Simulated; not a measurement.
**MoS₂: single-point calculation**

System: MoS₂ (slab, 3 atoms in the cell).
Method: DFT PBE, scalar-relativistic, plane waves, PAW; levels and slopes on a dense k mesh at the converged density, no spin polarisation.

The structure derives from an entry of the Crystallography Open Database. Figures and captions count atoms from 1; the log counts them from 0 in places.

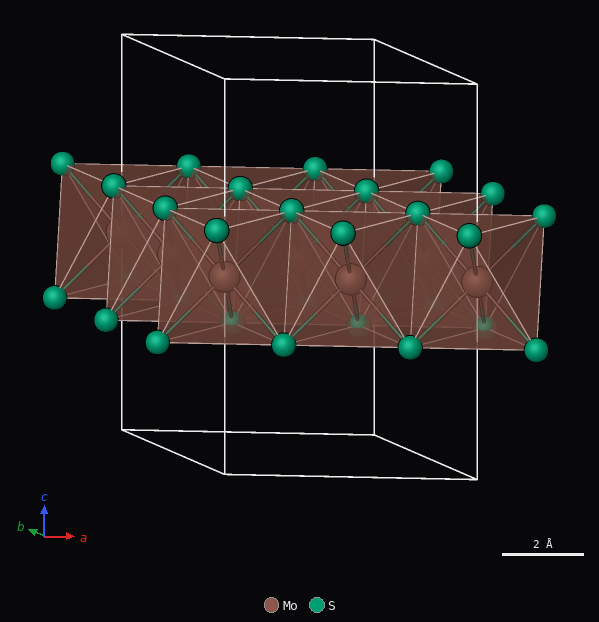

The structure as given in the input (polyhedral view of the 2 × 2 repeat of the cell, with the vacuum cut short, seen slightly off an axis; polyhedra are completed across the faces of the cell).

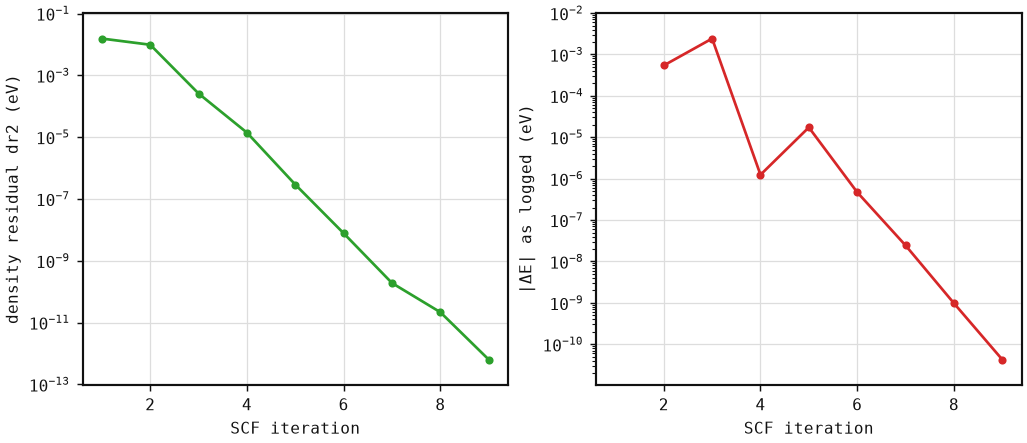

Convergence of the self-consistent field: density residual dr2 and size of the energy change against the SCF iteration. The residual falls at every step.

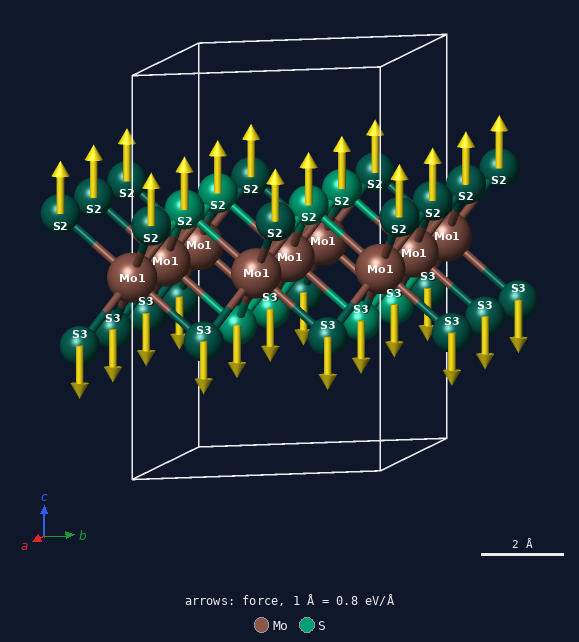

Forces on the atoms as yellow arrows (ball-and-stick view of the 2 × 2 repeat of the cell, with the vacuum cut short, seen slightly off an axis; neighbours outside the cell are drawn fainter; atoms are numbered from 1 in the order of the input). The largest act on S2, S3 (1.06 eV/Å). The geometry is not a stationary point of this energy.

These pictures come from the run below.

**Input**
```yaml
crystal:
  lattice:
    - [3.17100149, 0.0, 0.0]
    - [-1.58550075, 2.74616785, 0.0]
    - [0.0, 0.0, 16.0575]
  atoms:
    - { symbol: Mo, position: [0.0, 0.0, 0.5] }
    - { symbol: S, position: [0.66666667, 0.33333333, 0.59520473] }
    - { symbol: S, position: [0.33333333, 0.66666667, 0.40479527] }
basis:
  ecutwfc: 420
kpoints:
  mp_grid: { grid: [24, 24, 1] }
hamiltonian:
  xc: pbe
scf:
  occupations: { method: gaussian, width: 0.05 }
output:
  forces: true
  eigenvalues: true
  eigenstates:
    nscf_kmesh: { grid: [54, 54, 1] }
    top_band: c6
    de_dk: true
    localisation: true
checkpoint:
  write: ck
  compress: false
  write_wavefunctions: false
  write_every: 100000
```

Launched with:
```bash
dft run input.yaml --threads 1 --pin off --max-ram 3072MiB --backend cpu --events-out ev --progress --plain --runs-dir out
```

**Output**
```
Engine: dft, aarch64-unknown-linux-gnu
Pseudopotentials: kind: paw
Pseudopotential: Mo, paw, valence charge 14, recommended cutoff 420 eV (normal), Mo.paw
Pseudopotential: S, paw, valence charge 6, recommended cutoff 420 eV (normal), S.paw
Functional definition: PBE
  parameter kappa = 0.804
  parameter beta = 0.06672455060314922
  exchange = pbe_x(kappa = kappa, mu = beta*pi^2/3)
  correlation = pbe_c(beta = beta)
Crystal: 3 atoms, lattice volume = 139.830 Å³
Basis set: ecut = 420 eV, 2729 PW (Γ), exchange–correlation on 48×48×216 points (8 copies of the dense FFT grid, shifted against one another)
Bands: 17, of which v1, the nominal top of the filled ones, is band 13 counted from 1 (12 counted from 0)
Symmetry: 12 space group operations
Space group: P-3m1 (ITA 164), of the structure as read, at distance tolerance 5.2e-5 Å
k-points: 61 of 576
Non-local potential: Mo, projectors of the file, l = 0: 3, l = 1: 2, l = 2: 2, l = 3: 1
Non-local potential: S, projectors of the file, l = 0: 2, l = 1: 2, l = 2: 2
PAW form: soft (Blöchl's): semilocal exchange-correlation on the pseudo side does not see the compensation charge
PAW one-centre angular grid: Mo, 590 points (default); XC on 64 Gauss nodes
PAW one-centre angular grid: S, 110 points (default); XC on 64 Gauss nodes
Initial density: superposition of atomic densities (neutral atoms: chi_scale 0, normalization atom), corrected by the library's trained network
Initial wavefunctions: pseudopotential atomic-orbital guess
Functional: x = pbe(κ = 0.804, μ = 0.2195149727645171), c = pbe(β = 0.06672455060314922)
SCF iter   1: F=—  HF=-6761.910558 eV  |F-HF|=—  |Δ(HF+E_count)|=         —  Δρ=4.19e-3  dr2=1.55e-2  ethr=1.77e-3  ⟨swp⟩=9.5  Hψ=7171  notcnv=0
preconditioner: auto → LDOS  [insulator: Δε(μ)=0.082 eV  Ē_g=8.062 eV  σ=0.050 eV  W_gap=0.54  n_scr=10 (ndim 8)  ℏωp=13.3 eV  f_vac=0.593  D(μ)=1.35/eV (n_scr^D=6)  ε∞_Penn≈3.7  β→1.0]
SCF iter   2: F=—  HF=-6761.910016 eV  |F-HF|=—  |Δ(HF+E_count)|=   5.42e-4  Δρ=2.21e-3  dr2=9.78e-3  ethr=5.96e-5  ⟨swp⟩=2.0  Hψ=2552  notcnv=0  defer=3
SCF iter   3: F=—  HF=-6761.907601 eV  |F-HF|=—  |Δ(HF+E_count)|=   2.42e-3  Δρ=2.88e-4  dr2=2.58e-4  ethr=3.76e-5  ⟨swp⟩=2.5  Hψ=1643  notcnv=0  defer=3
SCF iter   4: F=—  HF=-6761.907599 eV  |F-HF|=—  |Δ(HF+E_count)|=   1.24e-6  Δρ=9.71e-5  dr2=1.40e-5  ethr=9.91e-7  ⟨swp⟩=3.4  Hψ=2120  notcnv=0  defer=3
SCF iter   5: F=—  HF=-6761.907617 eV  |F-HF|=—  |Δ(HF+E_count)|=   1.73e-5  Δρ=1.97e-5  dr2=2.92e-7  ethr=5.40e-8  ⟨swp⟩=2.0  Hψ=1502  notcnv=0  defer=3
SCF iter   6: F=—  HF=-6761.907617 eV  |F-HF|=—  |Δ(HF+E_count)|=   4.70e-7  Δρ=2.86e-6  dr2=7.76e-9  ethr=1.12e-9  ⟨swp⟩=2.1  Hψ=1835  notcnv=0  defer=3
SCF iter   7: F=—  HF=-6761.907617 eV  |F-HF|=—  |Δ(HF+E_count)|=   2.44e-8  Δρ=5.00e-7  dr2=1.90e-10  ethr=2.98e-11  ⟨swp⟩=2.3  Hψ=1961  notcnv=0  defer=3
SCF iter   8: F=—  HF=-6761.907617 eV  |F-HF|=—  |Δ(HF+E_count)|=  9.80e-10  Δρ=1.13e-7  dr2=2.16e-11  ethr=1.00e-12  ⟨swp⟩=9.6  Hψ=7129  notcnv=0
SCF iter   9: F=-6761.907617 eV  HF=-6761.907617 eV  |F-HF|=7.28e-12  |Δ(HF+E_count)|=  4.27e-11  Δρ=1.69e-8  dr2=6.35e-13  ethr=1.00e-12  ⟨swp⟩=7.1  Hψ=5257  notcnv=0
SCF 1 converged in 9 iterations: F = -6761.907617 eV  dr2 = 6.35e-13
  greatest PAW one-centre occupation: 0.998 electrons in one spin orbital (limit 2), on the Mo atom at site 0 (counted from 0), in its partial waves of l = 0
NSCF: frozen V_eff on 271 k-points
SCF converged after 9 iterations
Free energy (F): -6761.907617 eV
Harris-Foulkes:  -6761.907617 eV  (|F-HF|=7.28e-12)
Internal energy: -6761.905939 eV  (E = F + TS)
E sigma→0 (E₀):  -6761.906778 eV
Entropy (-TS):   -0.001678 eV (-0.559 meV/atom)
Fermi energy:    1.154516 eV
--- Per-component energies (eV) ---
  E_band       = -416.805144
  E_kinetic    = 658.248013
  E_local      = -11821.764117  (includes V_loc(G=0)·N_el)
  E_nonlocal   = 199.622175
  E_hartree    = 5553.112536
  E_xc         = -378.889155
  E_vxc        = -405.484962  (∫ρ·V_xc dr)
  E_paw        = -4401.788973  (= ΣΔE_a)
  E_vpaw       = -153.651300  (= ΣTr[D̂ρ^β])
  E_aug_tail   = 0.000041  (compensation charges beyond the density's cutoff)
  E_ewald      = 3429.553542
  E_smearing   = -0.001678  (= −TS)
  E_closure    = 0.000000  (closes the sum)
  Σ components = -6761.907617   (vs F -6761.907617, Δ=0.00e0)
--- Forces (eV/Å), atoms counted from 1 ---
  atom   1  Mo    -0.00000000     0.00000000     0.00000000
  atom   2  S      0.00000000     0.00000000     1.05779035
  atom   3  S     -0.00000000    -0.00000000    -1.05779035
  max |Σ_I F_I| component: 4.63e-18 eV/Å
--- Band table (eV; the first three rows and the last of 61) ---
  k-point 0: bands = ["-60.6710", "-34.7329", "-34.6660", "-34.6660", "-13.9284", "-12.6143", "-5.4241", "-3.0872", "-3.0872", "-1.8218", "0.0827", "0.0827", "0.3502", "0.8302", "0.8302", "4.5751", "4.5751"]
  k-point 1: bands = ["-60.6704", "-34.7315", "-34.6729", "-34.6676", "-13.8998", "-12.6073", "-5.3884", "-3.2061", "-3.0699", "-1.7175", "-0.1119", "-0.0589", "0.3024", "0.9550", "0.9707", "4.4619", "4.5549"]
  k-point 2: bands = ["-60.6683", "-34.7274", "-34.6932", "-34.6722", "-13.8152", "-12.5867", "-5.2829", "-3.4713", "-3.0216", "-1.5086", "-0.5769", "-0.3285", "0.2527", "1.1500", "1.2358", "4.1877", "4.5042"]
  k-point 60: bands = ["-60.6257", "-34.9407", "-34.9407", "-34.6406", "-11.7721", "-11.7721", "-4.7068", "-4.7068", "-4.4098", "-2.8324", "-2.8324", "-2.6255", "1.7116", "1.7116", "1.8148", "4.4913", "4.4913"]
```

**Results in brief**

- outcome: converged
- electrons treated: 26
- free energy: −6761.9076 eV
- Fermi energy: 1.155 eV
- largest force (length of the vector): 1.058 eV/Å
- hardware: 1 thread of Arm Neoverse V2, 24 GiB of memory available, shared host
- wall time: 38 s
- peak memory: 0.62 GiB
